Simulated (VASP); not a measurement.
# Electronic density of states of Fe₂B by spin

Fe₂B, tetragonal, space group I4/mcm (No. 140), with a = 4.950 Å and c = 4.116 Å. Computed with PBEsol-D3(BJ) in VASP (10 × 10 × 10 k-points). The cell was relaxed with PBEsol-D3(BJ). Zero is the Fermi level. The minority spin is drawn downwards.

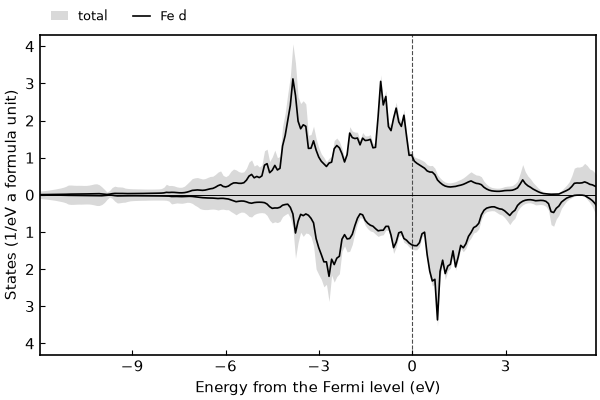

The majority spin holds 3.04 more electrons a formula unit than the minority spin, so the spin moment is 3.04 μB. At the Fermi level the majority spin has 1.1 and the minority spin 1.5 states per eV and formula unit. Centres of the Fe d states: −1.8 eV for the majority spin and −0.6 eV for the minority spin, so exchange splits them by 1.2 eV. Of the few simple magnetic orders tried, parallel moments have the lowest energy. The curves by orbital count only what lies inside spheres round the atoms.

The run (VASP, SCF and DOS, PBEsol+D3(BJ), spin-polarised, Fe2B, 6 atoms, k-mesh 10×10×10, cutoff 420 eV) took 33 s on 8 MPI ranks of Intel Xeon 6975P-C (Granite Rapids), shared host.
